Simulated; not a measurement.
# B_i (void) (−1) in a 108-atom cell of SiC (P6_3mc), part 2 of 2

How does the lattice of SiC (P6_3mc) respond to B_i (void) at charge −1, and which states lie at the filling edge? The model is a cell of 108 host atoms with 1 B put in.

Plane-wave PAW DFT, r2SCAN; relaxation and single points of a defect supercell at fixed charge in a uniform background.

So far: Set-up; Relaxing the atoms, r2SCAN.

## 2. Relaxing the atoms, r2SCAN (continued)

Level of this step: plane-wave PAW DFT, r2SCAN; relaxation of all atoms of a defect supercell at fixed charge in a uniform background; PAW set soft_1.

The steps of the relaxation:

```csv
step,energy less that of the first step (eV),largest force component (eV/Å)
1,0.0000,3.2147
2,-3.4966,3.4587
3,-5.0565,1.9519
4,-5.3105,0.4501
5,-5.3280,0.4088
6,-5.3547,0.1470
7,-5.3644,0.0243
8,-5.3647,0.0159
```

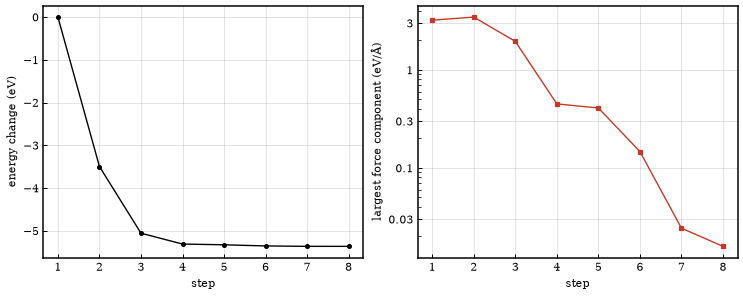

Energy and largest force along the relaxation.

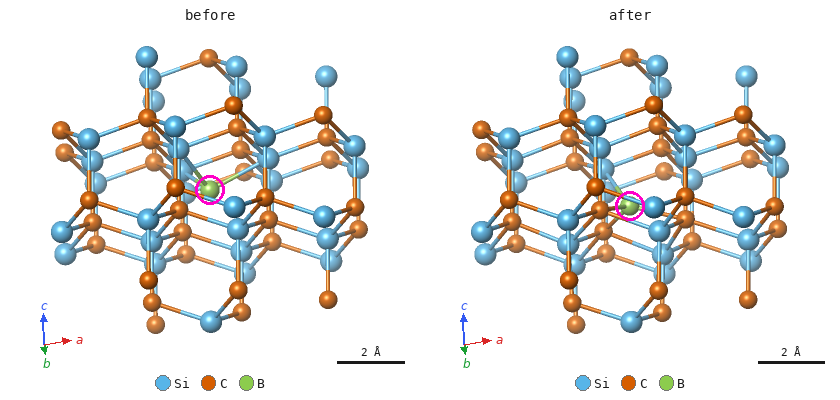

Before and after: the atoms that start within 5 Å of the centre. B109, which moves most, is ringed if it is among them.

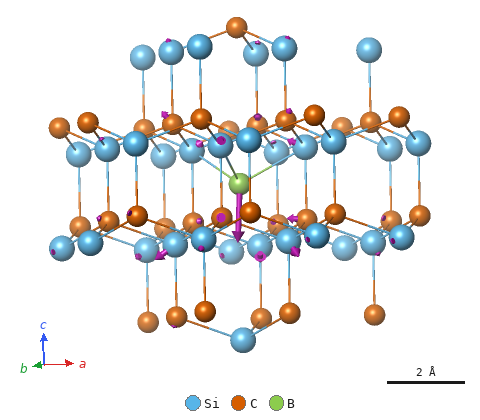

Displacements in the relaxation from the typed sites near the centre, exaggerated, the mean shift taken out; the longest in the cell stands for 0.49 Å.

The atoms that moved most (Å, from the sites as typed, ahead of the random displacement, the mean shift of all atoms taken out):

```csv
atom,dx,dy,dz,length
B109,-0.032,0.013,-0.493,0.494
Si74,-0.115,-0.041,-0.087,0.150
Si14,-0.029,0.111,-0.087,0.144
Si2,0.073,-0.054,-0.092,0.129
C56,-0.105,-0.034,0.009,0.111
C8,-0.033,0.088,0.006,0.094
Si53,-0.078,-0.030,0.037,0.092
Si5,-0.018,0.082,0.035,0.091
```

The largest force component ends at 0.0159 eV/Å, within the tolerance of 0.02 eV/Å. The energy fell by 5.36 eV, counted from the randomly displaced start.

Neighbours of B109 at the end:

```csv
atom,distance (Å)
C56,1.748
C20,1.754
C8,1.760
Si14,2.209
Si74,2.209
Si17,2.233
Si2,2.234
Si5,2.257
Si53,2.264
```

## 3. Levels and charges at this geometry

Defect states can disperse in a cell of this size, so the energy is taken again at a 2×2×2 shifted mesh, on the relaxed structure. This run also reports how far each state near the gap is spread.

The sampling is now a 2×2×2 shifted mesh.

Input file qm1.point/input.yaml:

```yaml
crystal:
  checkpoint: "../qm1.relax.run"
  host: checkpoint
total_charge: -1
basis:
  ecutwfc: 500
  xc_grid: 2
hamiltonian:
  xc: r2scan
  pseudopotentials: { kind: paw, paw: { folder: soft_1 } }
kpoints:
  mp_grid: { grid: [2, 2, 2], shift: [0.5, 0.5, 0.5] }
scf:
  occupations: { method: fermi_dirac, width: 0.01 }
  max_iter: 80
output:
  forces: true
  eigenvalues: true
  charged_corrections:
    epsilon: [7.09, 7.09, 7.35]
    static_epsilon: [10.43, 10.43, 10.95]
    defect_position: [0.111111, 0.222222, 0.437048]
  eigenstates: { localisation: true }
  populations: true
  band_densities: [{ bands: [v1, v1] }, { bands: [c1, c1] }]
  write_density: true
  write_potential: true
  volumetric_format: npy
  elf: true
checkpoint:
  read: "../qm1.relax.run"
  write: "../qm1.point.run"
  compress: false
  write_wavefunctions: false
  write_every: 100000
```

On the command line:

```
> dft run input.yaml --threads 4 --pin off --max-ram 15073MiB --backend cpu --events-out ev --progress --plain --runs-dir out
```

Numbers of over 12 decimals in the logs are rounded to 6 here.

Log:

```text
[...]
crystal.checkpoint: the structure is that of <dir>, a `relax` run, at its step 8: its result, under r2scan at a charge of -1 e; 109 atoms read, 0 with a starting moment; crystal.structure_sha256 for this input is
[...]
Crystal: 109 atoms, lattice volume = 1116.095 Å³
Basis set: ecut = 500 eV, 28399 PW (Γ), exchange–correlation on 144×144×240 points (8 copies of the dense FFT grid, shifted against one another)
Bands: 327, of which v1, the nominal top of the filled ones, is band 218 counted from 1 (217 counted from 0)
Symmetry: 1 space group operations
[...]
k-points: 4 of 8 (time reversal used)
[...]
SCF iter   8: F=-48269.626539 eV  HF=-48269.626539 eV  |F-HF|=3.93e-10  |Δ(HF+E_count)|=   2.52e-9  Δρ=5.80e-7  dr2=4.17e-9  dr2_τ=2.23e-10  ethr=2.29e-11  ⟨swp⟩=12.8  Hψ=8382  notcnv=0
SCF 1 converged in 8 iterations: F = -48269.626539 eV  dr2 = 4.17e-9
[...]
SCF converged after 8 iterations
Free energy (F): -48269.626539 eV
[...]
Internal energy: -48269.626516 eV  (E = F + TS)
E sigma→0 (E₀):  -48269.626528 eV
Entropy (-TS):   -0.000023 eV (-0.000 meV/atom)
Fermi energy:    12.168824 eV
[...]
--- Forces (eV/Å), atoms counted from 1 ---
  atom   1  Si     0.06071060    -0.02565791     0.05344323
  atom   2  Si    -0.29475639     0.19866857     0.21051126
  [... 2 atoms left out ...]
  atom   5  Si     0.07937168     0.02458244    -0.07346737
  [... 2 atoms left out ...]
  atom   8  C      0.15385804     0.03108316     0.07281695
  [... 2 atoms left out ...]
  atom  11  C     -0.00236053     0.00764933     0.04369118
  [... 5 atoms left out ...]
  atom  17  Si     0.05479878    -0.05192372    -0.01617714
  [... 2 atoms left out ...]
  atom  20  C      0.15773499    -0.07910831     0.02400667
  [... 2 atoms left out ...]
  atom  23  C      0.01499088     0.02786574    -0.08034614
  [... 29 atoms left out ...]
  atom  53  Si    -0.00378376    -0.07602841    -0.07650188
  [... 2 atoms left out ...]
  atom  56  C      0.12240629    -0.05642244     0.05138148
  [... 26 atoms left out ...]
  atom  83  C     -0.01239712     0.04156995    -0.08921340
  [... 25 atoms left out ...]
  atom 109  B      0.10430439    -0.07802822    -0.14213166
  max |Σ_I F_I| component: 3.04e-2 eV/Å
[...]
F Makov-Payne    = n/a  (the rows are of the electrons' constant alone; dft place-levels tells what screens the charge)
[...]
--- Band table (eV) ---
[...]
[... further k-points left out ...]
--- Löwdin populations: 109 sites ---
  site symbol       q [e]
     0     Si      2.9401
     1     Si      2.8696
  [... 2 atoms left out ...]
     4     Si      2.9212
  [... 2 atoms left out ...]
     7      C      4.8765
  [... 2 atoms left out ...]
    10      C      4.9839
  [... 5 atoms left out ...]
    16     Si      2.9198
  [... 2 atoms left out ...]
    19      C      4.8701
  [... 2 atoms left out ...]
    22      C      4.9869
  [... 29 atoms left out ...]
    52     Si      2.9202
  [... 2 atoms left out ...]
    55      C      4.8749
  [... 26 atoms left out ...]
    82      C      4.9873
  [... 25 atoms left out ...]
   108      B      3.2541
  spilling = 0.010998 (of n_electrons = 436.000000)
--- Band densities, each state counted as filled ---
  window                                       electrons  max residual (eV)  cut levels
  bands: [v1, v1]                               2.000000             2.9e-9           0
  bands: [c1, c1]                               2.000000             2.7e-4           0
```

Run time: 3.6 min. Hardware: 4 threads of Arm Neoverse V2, shared host; peak memory 8.1 GiB; 14 min of CPU time.

Under r2SCAN at a 2×2×2 shifted mesh the largest force component on this structure is 0.51 eV/Å, so it isn't at rest in these settings.

From eigenstates.tsv, first k-point; energies on the run's zero. The participation number counts the atoms that a state is spread over, of 109; bands count from 0.

```csv
spin,band,energy (eV),occupation,participation,largest share on,share
both,212,8.924,2.00,73.5,C79,0.03
both,213,8.972,2.00,71.0,C33,0.03
both,214,9.071,2.00,72.4,C48,0.02
both,215,9.184,2.00,77.3,C93,0.02
both,216,10.690,2.00,11.0,B109,0.26
both,217,12.076,2.00,67.1,Si98,0.03
both,218,12.348,0.00,84.3,Si86,0.02
both,219,12.524,0.00,83.6,Si99,0.02
both,220,12.657,0.00,86.4,Si39,0.02
both,221,12.940,0.00,99.2,Si14,0.02
both,222,13.241,0.00,53.4,B109,0.07
```

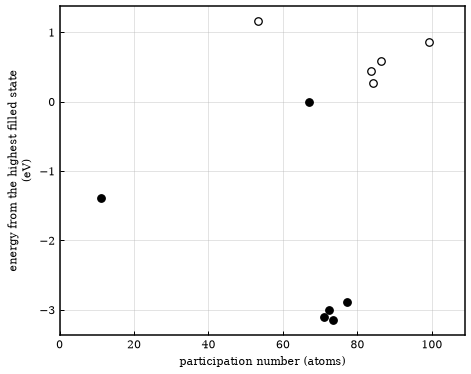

States next to the filling edge at the first k-point: energy against spread. Filled marks are occupied, open marks empty.

Under r2SCAN at the first k-point of a 2×2×2 shifted mesh, the highest filled state is spread over 67 of 109 atoms, and the lowest empty one, 0.27 eV above it, is spread over 84 of 109 atoms.

Valence electrons by atom (Löwdin), nearest atoms first, with the excess over far atoms of the same element, which can also hold differences between inequivalent host sites (the log counts sites from 0):

```csv
atom,distance from the centre (Å),electrons,excess
B109,0.49,3.254,-
C56,1.91,4.875,-0.110
C8,1.93,4.876,-0.108
Si53,1.96,2.920,-0.031
Si5,1.96,2.921,-0.030
C20,1.97,4.870,-0.115
Si17,1.97,2.920,-0.031
C11,2.43,4.984,-0.001
```

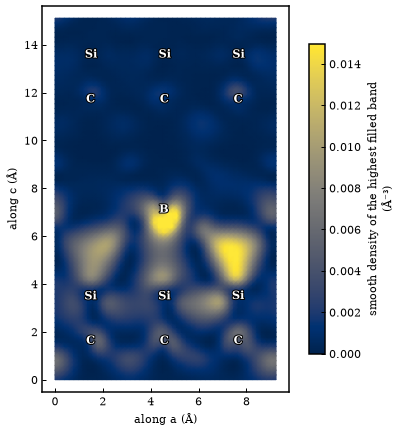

Smooth density of the highest filled band in the ac plane at fractional y = 0.222, through the centre, with atoms of Si and C and B within 0.45 Å of it.

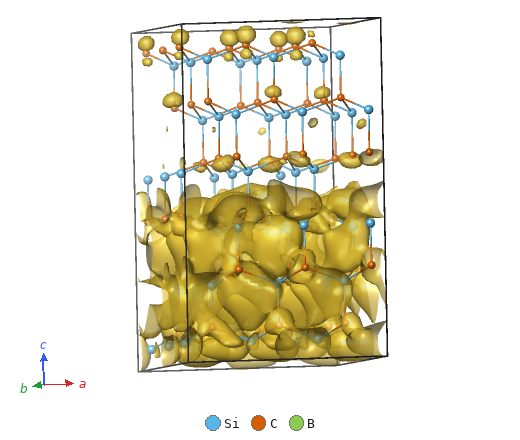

Surface of smooth density of the highest filled band = 0.0023 Å⁻³, which holds about 70 % of the integral of its size.

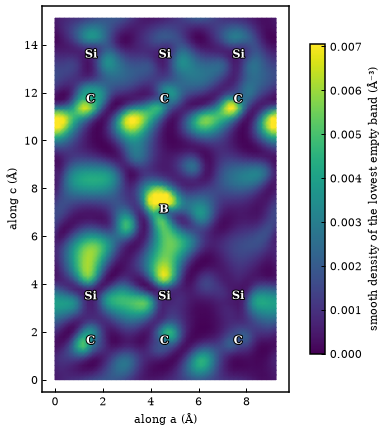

Smooth density of the lowest empty band in the ac plane at fractional y = 0.222, through the centre, with atoms of Si and C and B within 0.45 Å of it.

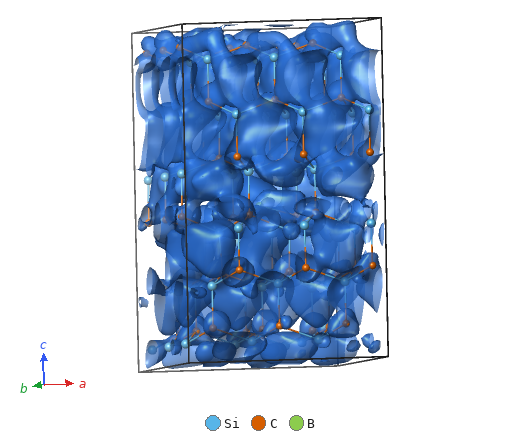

Surface of smooth density of the lowest empty band = 0.0019 Å⁻³, which holds about 70 % of the integral of its size.

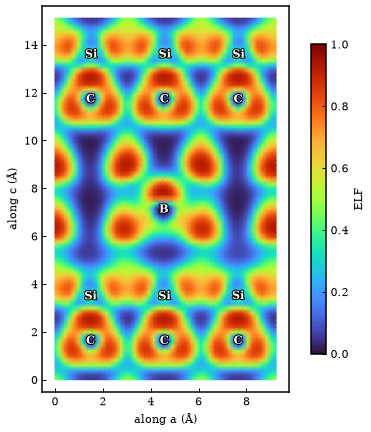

ELF in the ac plane at fractional y = 0.222, through the centre, with atoms of Si and C and B within 0.45 Å of it. It is the smooth field of the valence electrons, not physical close to the nuclei.

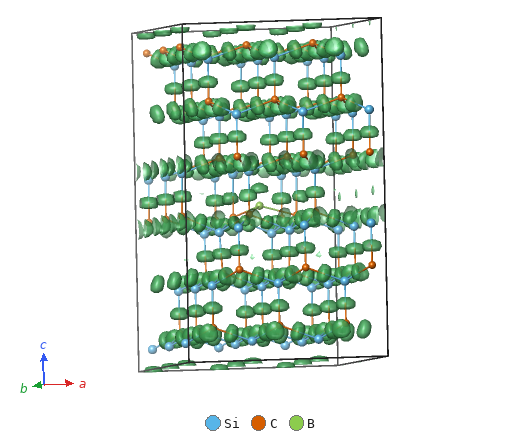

Surface of ELF = 0.85.

From the caveats of place-levels on the r2SCAN run of this state at a 2×2×2 shifted mesh, each cut to its opening words:

- charge −1: it parts from the run at its places by a charge that spreads by about 3.2 Å along one vector (1.4 Å or more is wide), by its potential at epsilon [7.09, 7.09, [...]
- charge −1: a band-filling correction moves a carrier to the host's band edge, which changes its energy by -0.215 eV
- charge −1: its alignment with the host at atomic sites is doubtful: the mean over the far sites moves by -0.1817 eV from their farther parts to their nearer, more than [...]
- charge −1: the host's ions (past the first shell or, of a walk that freed a part, those that it held) aren't shown at rest: they stand up to 0.062 Å off their sites, 2.09 [...]
- charge −1: its sublattices stand up to 0.0449 Å off the host's, which by the two runs' forces adds about +0.04 eV to its energy against the host's, and moves the band [...]

## 4. Summary of results

| Item | Value |
| --- | --- |
| charge | −1 |
| total moment | none, the run has no spin polarisation |
| energy gained in the first finished relaxation of this state as set up | 5.36 eV, from the start as set up |
| largest displacement from the places given at the start | 0.49 Å |
| neighbours of B109 | C 1.75, C 1.75, C 1.76, Si 2.21, Si 2.21, Si 2.23, Si 2.23, Si 2.26, Si 2.26 Å |
| highest filled state at the first k-point | spread over 67 of 109 atoms |
| lowest empty state at the first k-point | 0.27 eV above it, spread over 84 of 109 atoms |

What this shows: At charge −1 the cell relaxes by 5.36 eV from its start (a figure that depends in part on that start) in its first finished relaxation; after the last one (r2SCAN) atoms stand up to 0.49 Å from the places given at the start; at the first k-point the highest filled state is spread over 67 of 109 atoms and the lowest empty one lies 0.27 eV above it. place-levels (r2SCAN) holds charge −1 at 0 μB (lowest) and 2 μB (0.19 eV over the lowest), and puts (0/−1) at 2.43 eV (with band filling) above the valence top, with a gap of 2.37 eV. The energy fell by 5.365 eV from the randomly displaced start; against the sites as typed, B109 ends farthest off, by 0.49 Å, once the mean shift is taken out. Against a neutral run at the same places, place-levels reads the difference in charge as wide (3.25 Å where it is widest against the cell, wide from 1.39 Å); the carrier so read can be that of either run. Under r2SCAN at a 2×2×2 shifted mesh, the place-levels run that reads this state adds a band-filling term of -0.21 eV, which it does where it finds carriers beyond a band edge of the host. Limits: r2SCAN makes the gap too small and tends to spread out bound carriers; force components of up to 0.51 eV/Å remain in a run at the final settings.

[Logs are printed without paths, hosts, clocks, repeated set-up lines and the standing remarks that a program may print on its own settings, such as how far it seeks lower states.]

[Hosts, paths, dates, database ids (printed as entryN), source tags and the programs' standing remarks are cut or masked in the printed files.]

[A defect's name tells the site on which it was built; relaxed atoms can leave that site.]

[For some hosts the program warned that the k-mesh of the response run may be too coarse for force constants and the static dielectric constant; such warnings are not shown here.]
